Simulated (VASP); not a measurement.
# Mg: structure and properties in VASP

Wanted: the relaxed cell of Mg and its properties. The steps: full relaxation (vdW-DF-cx), second relaxation, single point with fields (vdW-DF-cx), bands along the symmetry lines (vdW-DF-cx), total and projected DOS (vdW-DF-cx), zone-centre phonons (vdW-DF-cx), volume scan with vdW-DF-cx and fit for vdW-DF-cx. The start is a computed cell from the Materials Project.

Program: VASP 6.6.1. Level of theory: vdW-DF-cx; plane waves and PAW (Mg). Results are calculated unless marked as measured.

### Step 1. The structure

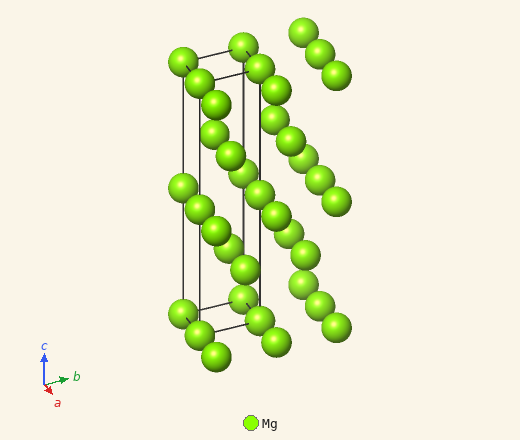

The starting structure, seen slightly off an axis (magnesium green). 2×2×1 cells are drawn. Some periodic images of atoms are drawn too.

Coordinates:

```xyz
4
Lattice="3.1768 0.0000 0.0000 -1.5884 2.7512 0.0000 0.0000 0.0000 10.3189" Properties=species:S:1:pos:R:3 pbc="T T T"
Mg    1.5884    0.9171    7.7391
Mg    0.0000    0.0000    5.1594
Mg    0.0000    1.8341    2.5797
Mg    0.0000    0.0000    0.0000
```

### Step 2. Full relaxation (vdW-DF-cx)

Properties are meant for the cell that this level of theory prefers, so cell and atoms are relaxed first (ISIF = 3) until forces and stress are small; EDIFFG sets the threshold. vdW-DF-cx takes its exchange from the same plasmon model as its correlation. LUSE_VDW switches on a nonlocal correlation term for dispersion.

The input, INCAR:

```
SYSTEM = Mg
PREC = Accurate
ENCUT = 400
EDIFF = 1E-06
NELM = 100
ISMEAR = -1
SIGMA = 0.05
LREAL = .FALSE.
ALGO = Normal
GGA = CX
AGGAC = 0
LUSE_VDW = .TRUE.
LASPH = .TRUE.
NBANDS = 10
LORBIT = 11
LWAVE = .FALSE.
LCHARG = .FALSE.
KPAR = 2
IBRION = 2
NSW = 60
ISIF = 3
EDIFFG = -0.01
```

The input, POSCAR:

```
Mg
1.0
    3.1768261656      0.0000000000      0.0000000000
   -1.5884130828      2.7512121628      0.0000000000
    0.0000000000      0.0000000000     10.3188620100
Mg
4
Direct
    0.6666666667      0.3333333333      0.7500000000
    0.0000000000      0.0000000000      0.5000000000
    0.3333333333      0.6666666667      0.2500000000
    0.0000000000      0.0000000000      0.0000000000
```

The input, KPOINTS:

```
Automatic mesh
0
Gamma
7 7 2
0 0 0
```

The projector-augmented-wave data sets are Mg (PBE family, release 64).

Launch:

```bash
mpirun -np 2 vasp_std
```

What it wrote:

```text
[banner, memory and clock lines left out]
running    2 mpi-ranks, on    1 nodes
 distrk:  each k-point on    1 cores,    2 groups
 distr:  one band on    1 cores,    1 groups

 POSCAR found type information on POSCAR Mg
 POSCAR found :  1 types and       4 ions
|                                                                             |
|               ----> ADVICE to this user running VASP <----                  |
|                                                                             |
|     You have switched on vdW-DFT.                                           |
|     This routine was written and supplied by Jiri Klimes. We recommend      |
|     that you carefully read and cite the following publications:            |
|       J. Klimes, D.R. Bowler, A. Michelides                                 |
|          J. Phys.: Cond Matt. 22 022201 (2010)                              |
|       J. Klimes, D.R. Bowler, A. Michelides                                 |
|          Phys. Rev. B. 83, 195131 (2011)                                    |
|     and references therein.                                                 |
|                                                                             |

|                                                                             |
|               ----> ADVICE to this user running VASP <----                  |
|                                                                             |
|     You enforced a specific xc type in the INCAR file but a different       |
|     [... a line on the potential file left out ...]
|     I HOPE YOU KNOW WHAT YOU ARE DOING!                                     |
|                                                                             |

 LDA part: xc-table for (Slater+PW92), standard interpolation
 POSCAR, INCAR and KPOINTS ok, starting setup
 FFT: planning ... GRIDC
 FFT: planning ... GRID_SOFT
 FFT: planning ... GRID
 WAVECAR not read
 entering main loop
       N       E                     dE             d eps       ncg     rms          rms(c)
DAV:   1     0.721695543393E+01    0.72170E+01   -0.22304E+03   320   0.459E+02
DAV:   2    -0.483889859526E+00   -0.77008E+01   -0.73362E+01   456   0.508E+01
DAV:   3    -0.664808389047E+00   -0.18092E+00   -0.17877E+00   416   0.636E+00
DAV:   4    -0.665884435672E+00   -0.10760E-02   -0.10759E-02   408   0.563E-01
DAV:   5    -0.665893554950E+00   -0.91193E-05   -0.91196E-05   416   0.546E-02    0.131E+00
DAV:   6    -0.683338025864E+00   -0.17444E-01   -0.40316E-03   374   0.499E-01    0.855E-01
DAV:   7    -0.695302719473E+00   -0.11965E-01   -0.14948E-02   346   0.101E+00    0.472E-02
DAV:   8    -0.695295082269E+00    0.76372E-05   -0.67911E-05   418   0.578E-02    0.737E-03
DAV:   9    -0.695297130717E+00   -0.20484E-05   -0.18398E-06   392   0.101E-02    0.171E-03
DAV:  10    -0.695297252322E+00   -0.12160E-06   -0.83854E-08   214   0.256E-03
   1 F= -.69529725E+00 E0= -.68808065E+00  d E =-.695297E+00
 curvature:   0.00 expect dE= 0.000E+00 dE for cont linesearch  0.000E+00
 trial: gam= 0.00000 g(F)=  0.375E-49 g(S)=  0.238E-01 ort = 0.000E+00 (trialstep = 0.100E+01)
 search vector abs. value=  0.238E-01
 bond charge predicted
       N       E                     dE             d eps       ncg     rms          rms(c)
DAV:   1    -0.712782513421E+00   -0.17485E-01   -0.45389E-02   388   0.108E+00    0.109E-01
DAV:   2    -0.712749080446E+00    0.33433E-04   -0.28464E-04   368   0.937E-02    0.701E-02
DAV:   3    -0.712707677470E+00    0.41403E-04   -0.57352E-05   370   0.467E-02    0.246E-03
DAV:   4    -0.712707825670E+00   -0.14820E-06   -0.56266E-07   324   0.506E-03
   2 F= -.71270783E+00 E0= -.70595206E+00  d E =-.174106E-01
[... from here on, the cycles between the ionic steps are left out ...]
   3 F= -.71660218E+00 E0= -.70879849E+00  d E =-.213049E-01
   4 F= -.71689496E+00 E0= -.70994930E+00  d E =-.215977E-01
   5 F= -.71770352E+00 E0= -.70959406E+00  d E =-.224063E-01
   6 F= -.71774182E+00 E0= -.70974386E+00  d E =-.224446E-01
   7 F= -.72044443E+00 E0= -.71332322E+00  d E =-.270262E-02
   8 F= -.72064988E+00 E0= -.71385971E+00  d E =-.290806E-02
   9 F= -.72064902E+00 E0= -.71388005E+00  d E =-.290720E-02
 curvature:  -0.81 expect dE=-0.215E-04 dE for cont linesearch -0.109E-05
 ZBRENT: bracketing found
 ZBRENT: accuracy reached
 trial: gam= 0.05715 g(F)=  0.138E-49 g(S)=  0.265E-04 ort =-0.697E-04 (trialstep = 0.135E+01)
 search vector abs. value=  0.303E-04
 bond charge predicted
       N       E                     dE             d eps       ncg     rms          rms(c)
DAV:   1    -0.720665531345E+00   -0.16512E-04   -0.13171E-04   372   0.541E-02    0.593E-03
DAV:   2    -0.720665146023E+00    0.38532E-06   -0.79836E-07   338   0.500E-03
  10 F= -.72066515E+00 E0= -.71400292E+00  d E =-.161289E-04
 trial-energy change:   -0.000016  1 .order   -0.000017   -0.000030   -0.000003
 step:   1.4821(harm=  1.4821)  dis= 0.00000  next Energy=    -0.720666 (dE=-0.167E-04)
 reached required accuracy - stopping structural energy minimisation
```

Wall time 6.2 min (2 MPI ranks of Intel Xeon Platinum 8488C (Sapphire Rapids), shared host); peak memory 0.82 GiB.

Lines that name or quote the potential files are left out of all logs, and their timing lines are given in words.

Parts of OUTCAR (step 2):

```text
ion  position               nearest neighbor table
   1  0.667  0.333  0.750-   2 3.17   4 3.17   2 3.17   4 3.17   2 3.17   4 3.17
   2  0.000  0.000  0.500-   1 3.17   3 3.17   3 3.17   1 3.17   1 3.17   3 3.17
   3  0.333  0.667  0.250-   2 3.17   4 3.17   2 3.17   4 3.17   2 3.17   4 3.17
   4  0.000  0.000  0.000-   1 3.17   3 3.17   3 3.17   1 3.17   1 3.17   3 3.17

  LATTYP: Found a hexagonal cell.
 ALAT       =     3.1768261656
 C/A-ratio  =     3.2481670296

 Subroutine GETGRP returns: Found 24 space group operations
 (whereof 12 operations were pure point group operations)

The static configuration has the point symmetry D_3d.
 The point group associated with its full space group is D_6h.

 Found     16 irreducible k-points:

   k-points           NKPTS =     16   k-points in BZ     NKDIM =     16   number of bands    NBANDS=     10

   dimension x,y,z NGX =    24 NGY =   24 NGZ =   70
   dimension x,y,z NGXF=    48 NGYF=   48 NGZF=  140

   ENCUT  =  400.0 eV  29.40 Ry    5.42 a.u.   5.18  5.18 16.83*2*pi/ulx,y,z

   NELECT =       8.0000    total number of electrons

 k-points in reciprocal lattice and weights: Automatic mesh
   0.00000000  0.00000000  0.00000000       0.010
   0.14285714  0.00000000  0.00000000       0.061
   0.28571429 -0.00000000  0.00000000       0.061
   0.42857143  0.00000000  0.00000000       0.061
   0.14285714  0.14285714  0.00000000       0.061
   0.28571429  0.14285714  0.00000000       0.122
   0.42857143  0.14285714  0.00000000       0.061
   0.28571429  0.28571429  0.00000000       0.061
   0.00000000  0.00000000  0.50000000       0.010
[...]
0.42857143  0.14285714  0.50000000       0.061
   0.28571429  0.28571429  0.50000000       0.061

 average (electrostatic) potential at core
       1 -39.1413       2 -39.1545       3 -39.1413       4 -39.1545

 E-fermi :   2.6196

 k-point     1 :       0.0000    0.0000    0.0000
  band No.  band energies     occupation
      1      -4.2660      2.00000
      2      -2.9734      2.00000
      3      -2.9695      2.00000
      4       0.6990      2.00000
      5       0.9502      2.00000
      6       6.8959      0.00000
      7       6.8997      0.00000
      8      14.1555      0.00000
      9      14.1555      0.00000
     10      14.2847      0.00000

 k-point     2 :       0.1429    0.0000    0.0000
  band No.  band energies     occupation
      1      -3.8521      2.00000
      2      -2.5649      2.00000
      3      -2.5611      2.00000
      4       1.0805      2.00000
      5       1.3520      2.00000
      6       7.2197      0.00000
      7       7.2383      0.00000
      8      10.0172      0.00000
      9      11.0033      0.00000
     10      11.0884      0.00000

 k-point     3 :       0.2857   -0.0000    0.0000
  band No.  band energies     occupation
      1      -2.6213      2.00000
      2      -1.3508      2.00000
      3      -1.3473      2.00000
      4       2.2260      1.99924
      5       2.4980      1.83850
      6       5.7502      0.00000
      7       6.7638      0.00000
      8       6.9223      0.00000
      9       8.4747      0.00000
     10       8.5584      0.00000

Total vdW correction in eV:      3.5507640

  Total        0.0171108      0.0171108      0.0074732      0.0000000      0.0000000      0.0000000
  in kB        0.2976850      0.2976850      0.1300141      0.0000000      0.0000000      0.0000000
  external PRESSURE =       0.2417947 kB  Pullay stress =       0.0000000 kB

  energy-cutoff  :      400.00
  volume of cell :       92.09
      direct lattice vectors                 reciprocal lattice vectors
     3.144367881 -0.000000000  0.000000000     0.318028945  0.183614097  0.000000000
    -1.572183940  2.723102463  0.000000000     0.000000000  0.367228194  0.000000000
     0.000000000 -0.000000000 10.755423804    -0.000000000 -0.000000000  0.092976346

 POSITION                                       TOTAL-FORCE (eV/Angst)
 -----------------------------------------------------------------------------------
      1.57218      0.90770      8.06657        -0.000000      0.000000     -0.000000
      0.00000     -0.00000      5.37771         0.000000      0.000000     -0.000000
     -0.00000      1.81540      2.68886        -0.000000     -0.000000      0.000000
      0.00000     -0.00000      0.00000         0.000000     -0.000000     -0.000000
 -----------------------------------------------------------------------------------
    total drift:                                0.000000     -0.000000      0.000000

  FREE ENERGIE OF THE ION-ELECTRON SYSTEM (eV)
  ---------------------------------------------------
  free  energy   TOTEN  =        -0.7206651460 eV

  energy  without entropy=       -0.7073407000  energy(sigma->0) =       -0.71400292

Total vdW correction in eV:      3.5507544

 reached required accuracy - stopping structural energy minimisation

 total charge
# of ion       s       p       d       tot
------------------------------------------
    1        0.211   0.122   0.011   0.344
    2        0.208   0.123   0.011   0.343
    3        0.211   0.122   0.011   0.344
    4        0.208   0.123   0.011   0.343
--------------------------------------------------
tot          0.838   0.490   0.045   1.373

[... 3 further parts left out ...]
```

CONTCAR:

```
Mg
   1.00000000000000
     3.1443678806783590   -0.0000000000000000    0.0000000000000000
    -1.5721839403391795    2.7231024634950955    0.0000000000000000
     0.0000000000000000   -0.0000000000000000   10.7554238038294887
  Mg
     4
Direct
     0.6666666667000030    0.3333333332999970    0.7500000000000000
     0.0000000000000000    0.0000000000000000    0.5000000000000000
     0.3333333332999970    0.6666666667000030    0.2500000000000000
     0.0000000000000000    0.0000000000000000    0.0000000000000000
```

The k-mesh is coarse for a metal. The PAW data sets were made with PBE, which is usual practice but a small mismatch for other functionals. The run keeps the 24 symmetry operations of its start, so it cannot find a distortion of lower symmetry.

Step by step:

```
step  energy less that of the first step (eV)  largest force (eV/Å)  pressure (GPa)  volume (Å³)
   1                                   0.0000                0.0000            0.72        90.19
   2                                  -0.0174                0.0000            0.16        91.51
   3                                  -0.0213                0.0000           -0.14        92.31
   4                                  -0.0216                0.0000           -0.66        93.90
   5                                  -0.0224                0.0000           -0.40        93.06
   6                                  -0.0224                0.0000           -0.44        93.20
   7                                  -0.0251                0.0000           -0.09        92.34
   8                                  -0.0254                0.0000            0.03        92.06
   9                                  -0.0254                0.0000            0.04        92.04
  10                                  -0.0254                0.0000            0.02        92.09
```

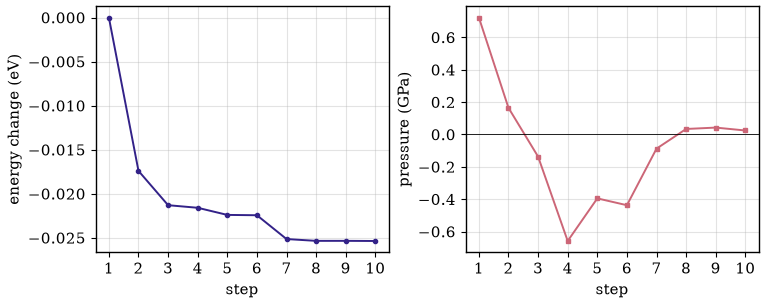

Energy and pressure along the relaxation.

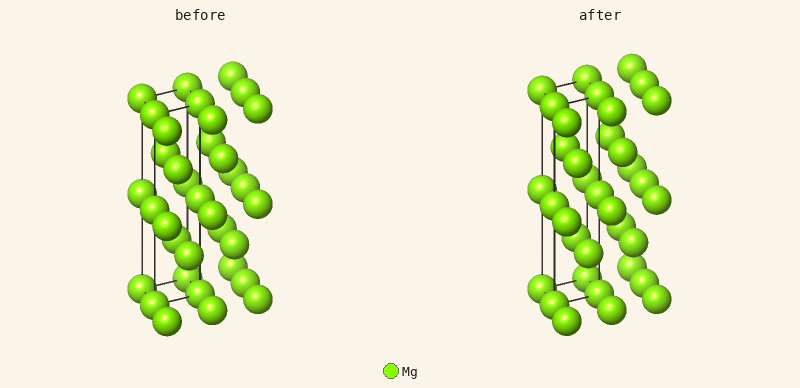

Before and after, at one scale.

```
conventional cell, symmetrised  before   after  change
                         a (Å)   3.177   3.144  -1.0 %
                         b (Å)   3.177   3.144  -1.0 %
                         c (Å)  10.319  10.755  +4.2 %
              volume (Å³/atom)   22.55   23.02  +2.1 %
```

Final coordinates:

```cif
data_structure
_symmetry_space_group_name_H-M 'P 1'
_symmetry_Int_Tables_number 1
_cell_length_a 3.1444
_cell_length_b 3.1444
_cell_length_c 10.7554
_cell_angle_alpha 90.000
_cell_angle_beta 90.000
_cell_angle_gamma 120.000
_cell_volume 92.09
loop_
_atom_site_label
_atom_site_type_symbol
_atom_site_fract_x
_atom_site_fract_y
_atom_site_fract_z
_atom_site_occupancy
Mg1 Mg 0.66667 0.33333 0.75000 1
Mg2 Mg 0.00000 0.00000 0.50000 1
Mg3 Mg 0.33333 0.66667 0.25000 1
Mg4 Mg 0.00000 0.00000 0.00000 1
```

This step gave:

* electrons: 8
* bands: 10
* irreducible k-points: 16
* symmetry operations: 24
* free energy (TOTEN): -0.7207 eV
* energy at zero smearing: -0.7140 eV
* Fermi energy: 2.620 eV
* pressure: 0.02418 GPa
* metallic: yes
* SCF cycles over all ionic steps: 40

It ends with forces that vanish by symmetry and a pressure of 0.02 GPa.

(Continued in part 2 of 5.)

[Lines on the potential files, build, host, timing and source positions are cut from VASP's logs without a mark.]

[Logs are printed without paths, hosts, clocks, repeated set-up lines and the standing remarks that a program may print on its own settings, such as how far it seeks lower states.]

[Hosts, paths, dates, database ids (printed as entryN), source tags and the programs' standing remarks are cut or masked in the printed files.]

[A measured line is paired with the nearest computed mode of its activity, which favours agreement.]

[In band tables of VASP the shares of atoms and orbitals are scaled to a sum of 1 inside the atoms' spheres.]
